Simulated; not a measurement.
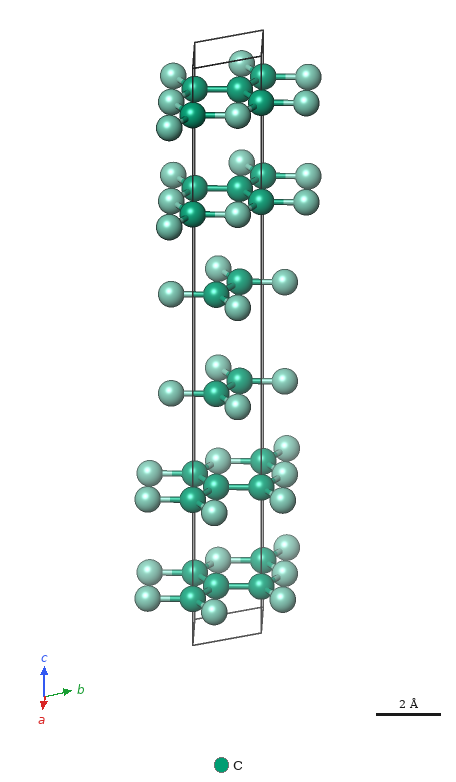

*The structure as given in the input (ball-and-stick view of the cell 3 times as large as that of the calculation, set on its symmetry axes, seen at an oblique angle; neighbours outside the cell are drawn fainter).*

**Geometry relaxation, with input and output: C (part 1 of 2)**

C (R-3m, 4 atoms in the cell), computed with DFT PBEsol, scalar-relativistic, plane waves, PAW, no spin polarisation.

The structure derives from an entry of the Crystallography Open Database. It belongs to a series of runs on one base structure; here: relaxed at 11 GPa.

Input
```yaml
crystal:
  lattice:
    - [1.2243334133, 0.7068692257, 6.4069594937]
    - [-1.2243334133, 0.7068692257, 6.4069594937]
    - [0.0, -1.4137384514, 6.4069594937]
  atoms:
    - { symbol: C, position: [0.0807082333, 0.0807082333, 0.0807082333] }
    - { symbol: C, position: [0.9192917667, 0.9192917667, 0.9192917667] }
    - { symbol: C, position: [0.2525674107, 0.2525674107, 0.2525674107] }
    - { symbol: C, position: [0.7474325893, 0.7474325893, 0.7474325893] }
basis:
  ecutwfc: 420
kpoints:
  mp_grid: { grid: [18, 18, 18] }
hamiltonian:
  xc: pbesol
scf:
  occupations: { method: fixed }
output:
  forces: true
  stress: true
  eigenvalues: true
  write_density: true
  write_potential: true
  elf: true
  volumetric_format: npy
relax:
  adjacent_minimum: "off"
  f_tol: 0.001
  max_steps: 60
  cell: { stress_tol: 0.02, p_target: 11.0 }
```

Run on 1 thread of Intel Xeon (Granite Rapids), 32 GiB of memory available, shared host.

Launch command:
```bash
dft run input.yaml --threads 1 --pin off --max-ram 3072MiB --backend cpu --events-out ev --progress --plain --runs-dir out
```

Output
```
basis.fft_grid_basis auto: the FFT boxes are laid along the combinations [[1, -1, 0], [0, 1, 0], [0, -1, 1]] of the cell's own vectors, 2.449, 6.561 and 2.449 Å long. The dense box has 18×45×18 points. Along the cell's own vectors, as sized, it would have 45×45×45, 6.25 times as many. Of the 12 symmetry operations that the crystal satisfies within crystal.symmetry.tolerance (time reversal apart; of a slab, those that keep its plane) the dense box along the cell's own vectors carries 12, and the one as laid loses 8 of those. basis.fft_grid_basis: typed keeps the cell's own vectors: state it where this run's energies or levels are differenced outside the engine with another run's, or held beside a run that keeps those vectors. Those combinations have planes normal to reciprocal vector 3, as the cell's own vectors have. Each planar average written beside output.write_density, output.write_potential has a row for each plane of the box: 18. The volumetric files lie along those combinations, not along the cell's own vectors: a cube or XSF file states them, and fields.json those of NumPy files.
Engine: dft, x86_64-unknown-linux-gnu
Pseudopotentials: kind: paw
Pseudopotential: C, paw, valence charge 4, recommended cutoff 420 eV (normal), C.paw
Functional definition: PBEsol
  exchange = pbesol_x
  correlation = pbesol_c
Crystal: 4 atoms, lattice volume = 33.269 Å³
Basis set: ecut = 420 eV, 627 PW (Γ), FFT grids on a1−a2, a2, −a2+a3, exchange–correlation on 36×90×36 points (8 copies of the dense FFT grid, shifted against one another)
Bands: 12, of which v1, the nominal top of the filled ones, is band 8 counted from 1 (7 counted from 0)
Symmetry: 12 space group operations
Space group: R-3m (ITA 166), of the structure as read, at distance tolerance 3.2e-5 Å
k-points: 580 of 5832
Non-local potential: C, projectors of the file, l = 0: 2, l = 1: 2, l = 2: 1
PAW form: soft (Blöchl's): semilocal exchange-correlation on the pseudo side does not see the compensation charge
PAW frozen core: C, regenerated for the run's functional, and the local potential with it (the file was generated under x = pbe(κ = 0.804, μ = 0.2195149727645171), c = pbe(β = 0.06672455060314922))
PAW one-centre angular grid: C, 110 points (default); XC on 64 Gauss nodes
Initial density: superposition of atomic densities (neutral atoms: chi_scale 0, normalization atom), corrected by the library's trained network
Initial wavefunctions: pseudopotential atomic-orbital guess
Functional: x = pbesol(κ = 0.804, μ = 0.12345679012345678), c = pbesol(β = 0.046)
SCF iter   1: F=—  HF=-986.692642 eV  |F-HF|=—  |Δ(HF+E_count)|=         —  Δρ=3.90e-3  dr2=4.83e-3  ethr=1.77e-3  ⟨swp⟩=4.8  Hψ=33497  notcnv=0  defer=802
preconditioner: auto → none  [insulator: Δε(μ)=0.380 eV  Ē_g=15.864 eV  n_scr=4 (ndim 8)  ℏωp=25.8 eV  f_vac=0.012  ε∞_Penn≈3.6]
SCF iter   2: F=—  HF=-986.692521 eV  |F-HF|=—  |Δ(HF+E_count)|=   1.21e-4  Δρ=1.65e-3  dr2=7.55e-4  ethr=3.02e-5  ⟨swp⟩=2.8  Hψ=17030  notcnv=0  defer=1151
SCF iter   3: F=—  HF=-986.692630 eV  |F-HF|=—  |Δ(HF+E_count)|=   1.09e-4  Δρ=7.06e-4  dr2=1.98e-4  ethr=4.72e-6  ⟨swp⟩=2.6  Hψ=12052  notcnv=0  defer=1153
SCF iter   4: F=—  HF=-986.692665 eV  |F-HF|=—  |Δ(HF+E_count)|=   3.53e-5  Δρ=2.09e-4  dr2=6.52e-6  ethr=1.24e-6  ⟨swp⟩=2.2  Hψ=10709  notcnv=0  defer=849
SCF iter   5: F=—  HF=-986.692677 eV  |F-HF|=—  |Δ(HF+E_count)|=   1.24e-5  Δρ=7.94e-5  dr2=1.73e-6  ethr=4.08e-8  ⟨swp⟩=2.2  Hψ=11395  notcnv=0  defer=5
SCF iter   6: F=-986.692678 eV  HF=-986.692678 eV  |F-HF|=7.74e-8  |Δ(HF+E_count)|=   4.57e-7  Δρ=1.45e-5  dr2=4.14e-8  ethr=6.25e-10  ⟨swp⟩=9.2  Hψ=56986  notcnv=0
SCF 1 converged in 6 iterations: F = -986.692678 eV  dr2 = 4.14e-8
  greatest PAW one-centre occupation: 0.676 electrons in one spin orbital (limit 2), on the C atom at site 1 (counted from 0), in its partial waves of l = 0
relax step   1: F+E_penalty+E_count = -986.69267789 eV  Δ(F+E_penalty+E_count) = +0.000e0 eV  max|allowed force component| = 2.232e-3 eV/Å  Δτ_max = 0.0000 Å  P = +4.999 GPa  Ω = 33.269 Å³  (6 SCF iters, dr2 threshold 1.00e-7 eV, accepted)
Crystal: 4 atoms, lattice volume = 31.458 Å³
Basis set: ecut = 420 eV, 609 PW (Γ), FFT grids on a1−a2, a2, −a2+a3, exchange–correlation on 36×90×36 points (8 copies of the dense FFT grid, shifted against one another)
Initial density: handed on by an earlier stage of this run
Initial wavefunctions: those handed on with the density
iter 1 solved again at ethr=1.81e-4 eV; its pass at ethr=3.10e-3 eV (dr2=2.89e-2 eV) is discarded
SCF iter   1: F=—  HF=-986.628660 eV  |F-HF|=—  |Δ(HF+E_count)|=         —  Δρ=8.84e-3  dr2=3.02e-2  ethr=1.81e-4  ⟨swp⟩=1.2  Hψ=46715  notcnv=0  defer=516
preconditioner: auto → none  [insulator: Δε(μ)=0.312 eV  Ē_g=16.064 eV  n_scr=4 (ndim 8)  ℏωp=26.5 eV  f_vac=0.000  ε∞_Penn≈3.7]
SCF iter   2: F=—  HF=-986.617363 eV  |F-HF|=—  |Δ(HF+E_count)|=   1.13e-2  Δρ=2.80e-3  dr2=2.38e-3  ethr=1.81e-4  ⟨swp⟩=2.6  Hψ=12315  notcnv=0  defer=1136
SCF iter   3: F=—  HF=-986.616855 eV  |F-HF|=—  |Δ(HF+E_count)|=   5.08e-4  Δρ=7.89e-4  dr2=9.86e-5  ethr=1.49e-5  ⟨swp⟩=2.1  Hψ=12283  notcnv=0  defer=1150
SCF iter   4: F=—  HF=-986.616864 eV  |F-HF|=—  |Δ(HF+E_count)|=   9.20e-6  Δρ=3.59e-4  dr2=2.58e-5  ethr=6.16e-7  ⟨swp⟩=2.1  Hψ=11235  notcnv=0  defer=668
SCF iter   5: F=—  HF=-986.616865 eV  |F-HF|=—  |Δ(HF+E_count)|=   4.44e-7  Δρ=1.22e-4  dr2=2.72e-6  ethr=1.61e-7  ⟨swp⟩=2.2  Hψ=11005  notcnv=0  defer=693
SCF iter   6: F=-986.616865 eV  HF=-986.616865 eV  |F-HF|=3.03e-8  |Δ(HF+E_count)|=   1.81e-7  Δρ=2.01e-5  dr2=6.94e-8  ethr=2.50e-9  ⟨swp⟩=12.3  Hψ=67611  notcnv=0
SCF 2 converged in 6 iterations: F = -986.616865 eV  dr2 = 6.94e-8
  greatest PAW one-centre occupation: 0.678 electrons in one spin orbital (limit 2), on the C atom at site 1 (counted from 0), in its partial waves of l = 0
relax step   2: F+E_penalty+E_count = -986.61686492 eV  Δ(F+E_penalty+E_count) = +7.581e-2 eV  max|allowed force component| = 1.801e-2 eV/Å  Δτ_max = 0.0015 Å  P = +9.504 GPa  Ω = 31.458 Å³  energy of the carried Pulay correction = +6.544e-3 eV  (6 SCF iters, dr2 threshold 4.00e-7 eV, accepted)
Crystal: 4 atoms, lattice volume = 31.037 Å³
Basis set: ecut = 420 eV, 573 PW (Γ), FFT grids on a1−a2, a2, −a2+a3, exchange–correlation on 36×90×36 points (8 copies of the dense FFT grid, shifted against one another)
iter 1 solved again at ethr=1.57e-4 eV; its pass at ethr=3.10e-3 eV (dr2=2.51e-2 eV) is discarded
SCF iter   1: F=—  HF=-986.596193 eV  |F-HF|=—  |Δ(HF+E_count)|=         —  Δρ=1.00e-2  dr2=2.53e-2  ethr=1.57e-4  ⟨swp⟩=1.1  Hψ=42443  notcnv=0  defer=806
preconditioner: auto → none  [insulator: Δε(μ)=0.266 eV  Ē_g=16.078 eV  n_scr=4 (ndim 8)  ℏωp=26.7 eV  f_vac=0.003  ε∞_Penn≈3.7]
SCF iter   2: F=—  HF=-986.590005 eV  |F-HF|=—  |Δ(HF+E_count)|=   6.19e-3  Δρ=3.41e-3  dr2=6.18e-3  ethr=1.57e-4  ⟨swp⟩=2.7  Hψ=11313  notcnv=0  defer=1142
SCF iter   3: F=—  HF=-986.588453 eV  |F-HF|=—  |Δ(HF+E_count)|=   1.55e-3  Δρ=2.31e-3  dr2=6.59e-4  ethr=3.86e-5  ⟨swp⟩=2.2  Hψ=10566  notcnv=0  defer=1152
SCF iter   4: F=—  HF=-986.588298 eV  |F-HF|=—  |Δ(HF+E_count)|=   1.56e-4  Δρ=5.64e-4  dr2=3.26e-5  ethr=4.12e-6  ⟨swp⟩=2.8  Hψ=12143  notcnv=0  defer=974
SCF iter   5: F=—  HF=-986.588294 eV  |F-HF|=—  |Δ(HF+E_count)|=   3.31e-6  Δρ=7.00e-5  dr2=4.01e-7  ethr=2.04e-7  ⟨swp⟩=2.0  Hψ=11608  notcnv=0  defer=215
SCF iter   6: F=-986.588294 eV  HF=-986.588294 eV  |F-HF|=2.94e-8  |Δ(HF+E_count)|=   9.92e-8  Δρ=1.32e-5  dr2=4.14e-8  ethr=2.50e-9  ⟨swp⟩=11.7  Hψ=63725  notcnv=0
SCF 3 converged in 6 iterations: F = -986.588294 eV  dr2 = 4.14e-8
  greatest PAW one-centre occupation: 0.679 electrons in one spin orbital (limit 2), on the C atom at site 1 (counted from 0), in its partial waves of l = 0
relax step   3: F+E_penalty+E_count = -986.58829431 eV  Δ(F+E_penalty+E_count) = +2.857e-2 eV  max|allowed force component| = 6.403e-2 eV/Å  Δτ_max = 0.0249 Å  P = +11.135 GPa  Ω = 31.037 Å³  energy of the carried Pulay correction = +8.120e-3 eV  (6 SCF iters, dr2 threshold 4.00e-7 eV, rejected (line search))
Crystal: 4 atoms, lattice volume = 31.255 Å³
Basis set: ecut = 420 eV, 597 PW (Γ), FFT grids on a1−a2, a2, −a2+a3, exchange–correlation on 36×90×36 points (8 copies of the dense FFT grid, shifted against one another)
iter 1 solved again at ethr=1.48e-4 eV; its pass at ethr=3.10e-3 eV (dr2=2.38e-2 eV) is discarded
SCF iter   1: F=—  HF=-986.611932 eV  |F-HF|=—  |Δ(HF+E_count)|=         —  Δρ=9.70e-3  dr2=2.39e-2  ethr=1.48e-4  ⟨swp⟩=1.0  Hψ=42070  notcnv=0  defer=815
preconditioner: auto → none  [insulator: Δε(μ)=0.270 eV  Ē_g=16.028 eV  n_scr=4 (ndim 8)  ℏωp=26.6 eV  f_vac=0.001  ε∞_Penn≈3.7]
SCF iter   2: F=—  HF=-986.606423 eV  |F-HF|=—  |Δ(HF+E_count)|=   5.51e-3  Δρ=3.29e-3  dr2=6.23e-3  ethr=1.48e-4  ⟨swp⟩=2.7  Hψ=11209  notcnv=0  defer=1142
SCF iter   3: F=—  HF=-986.604860 eV  |F-HF|=—  |Δ(HF+E_count)|=   1.56e-3  Δρ=2.31e-3  dr2=6.32e-4  ethr=3.90e-5  ⟨swp⟩=2.2  Hψ=10507  notcnv=0  defer=1152
SCF iter   4: F=—  HF=-986.604710 eV  |F-HF|=—  |Δ(HF+E_count)|=   1.50e-4  Δρ=4.44e-4  dr2=1.94e-5  ethr=3.95e-6  ⟨swp⟩=2.6  Hψ=11806  notcnv=0  defer=948
SCF iter   5: F=—  HF=-986.604703 eV  |F-HF|=—  |Δ(HF+E_count)|=   7.26e-6  Δρ=4.26e-5  dr2=1.42e-7  ethr=1.21e-7  ⟨swp⟩=2.1  Hψ=11644  notcnv=0  defer=203
SCF iter   6: F=—  HF=-986.604703 eV  |F-HF|=—  |Δ(HF+E_count)|=   1.24e-7  Δρ=1.26e-5  dr2=4.14e-8  ethr=8.91e-10  ⟨swp⟩=2.2  Hψ=11225  notcnv=0  defer=94
SCF iter   7: F=—  HF=-986.604703 eV  |F-HF|=—  |Δ(HF+E_count)|=   1.07e-8  Δρ=6.40e-7  dr2=5.78e-11  ethr=2.59e-10  ⟨swp⟩=2.6  Hψ=11861  notcnv=0  defer=94
SCF iter   8: F=-986.604703 eV  HF=-986.604703 eV  |F-HF|=3.64e-12  |Δ(HF+E_count)|=  8.48e-11  Δρ=1.34e-7  dr2=2.52e-12  ethr=1.00e-12  ⟨swp⟩=8.3  Hψ=47127  notcnv=0
SCF 4 converged in 8 iterations: F = -986.604703 eV  dr2 = 2.52e-12
relax step   4: F+E_penalty+E_count = -986.60470263 eV  Δ(F+E_penalty+E_count) = +1.216e-2 eV  max|allowed force component| = 1.187e-2 eV/Å  Δτ_max = 0.0007 Å  P = +10.199 GPa  Ω = 31.255 Å³  energy of the carried Pulay correction = +7.303e-3 eV  (8 SCF iters, accepted)
Crystal: 4 atoms, lattice volume = 31.112 Å³
Basis set: ecut = 420 eV, 591 PW (Γ), FFT grids on a1−a2, a2, −a2+a3, exchange–correlation on 36×90×36 points (8 copies of the dense FFT grid, shifted against one another)
iter 1 solved again at ethr=3.05e-6 eV; its pass at ethr=3.10e-3 eV (dr2=4.88e-4 eV) is discarded
SCF iter   1: F=—  HF=-986.595810 eV  |F-HF|=—  |Δ(HF+E_count)|=         —  Δρ=1.17e-3  dr2=4.38e-4  ethr=3.05e-6  ⟨swp⟩=2.4  Hψ=40988  notcnv=0  defer=1145
preconditioner: auto → none  [insulator: Δε(μ)=0.262 eV  Ē_g=16.058 eV  n_scr=4 (ndim 8)  ℏωp=26.6 eV  f_vac=0.002  ε∞_Penn≈3.8]
SCF iter   2: F=—  HF=-986.595673 eV  |F-HF|=—  |Δ(HF+E_count)|=   1.37e-4  Δρ=3.80e-4  dr2=7.09e-5  ethr=2.74e-6  ⟨swp⟩=2.7  Hψ=12174  notcnv=0  defer=1150
SCF iter   3: F=—  HF=-986.595654 eV  |F-HF|=—  |Δ(HF+E_count)|=   1.91e-5  Δρ=2.13e-4  dr2=1.40e-5  ethr=4.43e-7  ⟨swp⟩=2.1  Hψ=9724  notcnv=0  defer=73
SCF iter   4: F=-986.595651 eV  HF=-986.595651 eV  |F-HF|=6.98e-8  |Δ(HF+E_count)|=   3.27e-6  Δρ=5.96e-5  dr2=3.30e-7  ethr=2.50e-9  ⟨swp⟩=10.5  Hψ=68253  notcnv=0
SCF 5 converged in 4 iterations: F = -986.595651 eV  dr2 = 3.30e-7
relax step   5: F+E_penalty+E_count = -986.59565093 eV  Δ(F+E_penalty+E_count) = +9.052e-3 eV  max|allowed force component| = 4.268e-3 eV/Å  Δτ_max = 0.0024 Å  P = +10.777 GPa  Ω = 31.112 Å³  energy of the carried Pulay correction = +7.838e-3 eV  (4 SCF iters, dr2 threshold 4.00e-7 eV, accepted)
Crystal: 4 atoms, lattice volume = 31.117 Å³
iter 1 solved again at ethr=1.25e-7 eV; its pass at ethr=3.10e-3 eV (dr2=1.99e-5 eV) is discarded
SCF iter   1: F=—  HF=-986.596010 eV  |F-HF|=—  |Δ(HF+E_count)|=         —  Δρ=2.72e-4  dr2=2.14e-5  ethr=1.25e-7  ⟨swp⟩=2.4  Hψ=40316  notcnv=0  defer=75
preconditioner: auto → none  [insulator: Δε(μ)=0.264 eV  Ē_g=16.059 eV  n_scr=4 (ndim 8)  ℏωp=26.6 eV  f_vac=0.002  ε∞_Penn≈3.7]
SCF iter   2: F=—  HF=-986.596000 eV  |F-HF|=—  |Δ(HF+E_count)|=   1.04e-5  Δρ=9.12e-5  dr2=5.46e-6  ethr=1.25e-7  ⟨swp⟩=2.2  Hψ=10134  notcnv=0  defer=89
SCF iter   3: F=—  HF=-986.595998 eV  |F-HF|=—  |Δ(HF+E_count)|=   1.39e-6  Δρ=6.33e-5  dr2=4.97e-7  ethr=3.41e-8  ⟨swp⟩=2.0  Hψ=9260  notcnv=0  defer=76
SCF iter   4: F=-986.595998 eV  HF=-986.595998 eV  |F-HF|=1.16e-9  |Δ(HF+E_count)|=   1.02e-7  Δρ=1.20e-5  dr2=1.44e-8  ethr=2.23e-9  ⟨swp⟩=11.1  Hψ=59701  notcnv=0
SCF 6 converged in 4 iterations: F = -986.595998 eV  dr2 = 1.44e-8
relax step   6: F+E_penalty+E_count = -986.59599814 eV  Δ(F+E_penalty+E_count) = -3.472e-4 eV  max|allowed force component| = 6.145e-4 eV/Å  Δτ_max = 0.0008 Å  P = +10.988 GPa  Ω = 31.117 Å³  energy of the carried Pulay correction = +7.820e-3 eV  (4 SCF iters, dr2 threshold 3.56e-7 eV, accepted)
Initial wavefunctions: pseudopotential atomic-orbital guess (no wavefunctions were taken with the density)
iter 1 solved again at ethr=1.78e-7 eV; its pass at ethr=3.10e-3 eV (dr2=2.85e-5 eV) is discarded
SCF iter   1: F=—  HF=-986.590644 eV  |F-HF|=—  |Δ(HF+E_count)|=         —  Δρ=3.44e-4  dr2=4.85e-6  ethr=1.78e-7  ⟨swp⟩=3.5  Hψ=51903  notcnv=0  defer=1122
preconditioner: auto → none  [insulator: Δε(μ)=0.263 eV  Ē_g=16.059 eV  n_scr=4 (ndim 8)  ℏωp=26.6 eV  f_vac=0.002  ε∞_Penn≈3.7]
SCF iter   2: F=—  HF=-986.590650 eV  |F-HF|=—  |Δ(HF+E_count)|=   5.51e-6  Δρ=1.70e-4  dr2=1.04e-6  ethr=3.03e-8  ⟨swp⟩=2.1  Hψ=11093  notcnv=0  defer=588
SCF iter   3: F=—  HF=-986.590654 eV  |F-HF|=—  |Δ(HF+E_count)|=   4.27e-6  Δρ=1.33e-5  dr2=2.11e-8  ethr=6.51e-9  ⟨swp⟩=3.0  Hψ=11875  notcnv=0  defer=142
SCF iter   4: F=—  HF=-986.590654 eV  |F-HF|=—  |Δ(HF+E_count)|=   2.85e-8  Δρ=4.14e-6  dr2=1.46e-8  ethr=1.32e-10  ⟨swp⟩=2.8  Hψ=12764  notcnv=0  defer=143
SCF iter   5: F=—  HF=-986.590654 eV  |F-HF|=—  |Δ(HF+E_count)|=   3.71e-9  Δρ=1.01e-6  dr2=1.80e-10  ethr=9.10e-11  ⟨swp⟩=2.1  Hψ=9254  notcnv=0  defer=145
SCF iter   6: F=—  HF=-986.590654 eV  |F-HF|=—  |Δ(HF+E_count)|=  1.30e-10  Δρ=3.46e-7  dr2=3.19e-11  ethr=1.12e-12  ⟨swp⟩=2.3  Hψ=10963  notcnv=0  defer=145
SCF iter   7: F=-986.590654 eV  HF=-986.590654 eV  |F-HF|=3.41e-13  |Δ(HF+E_count)|=  7.96e-13  Δρ=4.65e-8  dr2=2.46e-13  ethr=1.00e-12  ⟨swp⟩=7.9  Hψ=39700  notcnv=0
SCF 7 converged in 7 iterations: F = -986.590654 eV  dr2 = 2.46e-13
relax step   7: F+E_penalty+E_count = -986.59065395 eV  Δ(F+E_penalty+E_count) = +5.344e-3 eV  max|allowed force component| = 9.159e-4 eV/Å  Δτ_max = 0.0000 Å  P = +10.724 GPa  Ω = 31.117 Å³  stress off target by 3.63e-1 GPa  SCF on the basis re-selected at this cell (its energy is not comparable with the rows above)  (7 SCF iters)
basis re-selected at this cell: Δ(F+E_penalty+E_count) = +5.344e-3 eV, ΔP = -0.264 GPa vs the last step (what re-selecting the basis moved, of the pressure what is left beyond the Pulay correction that the steps carried, after the strain that the cell walked since its last selection, with what the two solves' SCF thresholds leave and, on support functions, any second-order correction that the steps lacked; it is no measure of the basis error at this ecutwfc). This SCF's stress stands 3.63e-1 GPa from its target on what of the cell is left free (relax.cell.stress_tol is 2.00e-2 GPa) and its largest allowed force component is 9.16e-4 eV/Å (relax.f_tol is 1.00e-3 eV/Å): not within both, so this SCF does not close the relaxation
Crystal: 4 atoms, lattice volume = 31.021 Å³
iter 1 solved again at ethr=7.81e-7 eV; its pass at ethr=3.10e-3 eV (dr2=1.25e-4 eV) is discarded
SCF iter   1: F=—  HF=-986.584667 eV  |F-HF|=—  |Δ(HF+E_count)|=         —  Δρ=5.15e-4  dr2=9.81e-5  ethr=7.81e-7  ⟨swp⟩=2.2  Hψ=41320  notcnv=0  defer=921
preconditioner: auto → none  [insulator: Δε(μ)=0.248 eV  Ē_g=16.070 eV  n_scr=4 (ndim 8)  ℏωp=26.7 eV  f_vac=0.001  ε∞_Penn≈3.8]
SCF iter   2: F=—  HF=-986.584626 eV  |F-HF|=—  |Δ(HF+E_count)|=   4.09e-5  Δρ=1.66e-4  dr2=8.36e-6  ethr=6.13e-7  ⟨swp⟩=2.7  Hψ=11684  notcnv=0  defer=1058
SCF iter   3: F=—  HF=-986.584625 eV  |F-HF|=—  |Δ(HF+E_count)|=   1.31e-6  Δρ=5.60e-5  dr2=1.04e-6  ethr=5.22e-8  ⟨swp⟩=2.2  Hψ=11569  notcnv=0  defer=1110
SCF iter   4: F=-986.584624 eV  HF=-986.584624 eV  |F-HF|=2.00e-8  |Δ(HF+E_count)|=   1.71e-7  Δρ=2.63e-5  dr2=9.88e-8  ethr=2.06e-9  ⟨swp⟩=12.0  Hψ=65941  notcnv=0
SCF 8 converged in 4 iterations: F = -986.584624 eV  dr2 = 9.88e-8
relax step   8: F+E_penalty+E_count = -986.58462448 eV  Δ(F+E_penalty+E_count) = +6.029e-3 eV  max|allowed force component| = 3.397e-4 eV/Å  Δτ_max = 0.0003 Å  P = +10.998 GPa  Ω = 31.021 Å³  energy of the carried Pulay correction = +4.099e-4 eV  (4 SCF iters, dr2 threshold 3.29e-7 eV, accepted)
iter 1 solved again at ethr=1.18e-7 eV; its pass at ethr=3.10e-3 eV (dr2=1.89e-5 eV) is discarded
```

Run time: the PBEsol cell relaxation behind this (4 atoms in its input) took 97 s of wall time on one thread of Intel Xeon 6975P-C (Granite Rapids). The machine was shared, so the time is rough. The program was a development build.
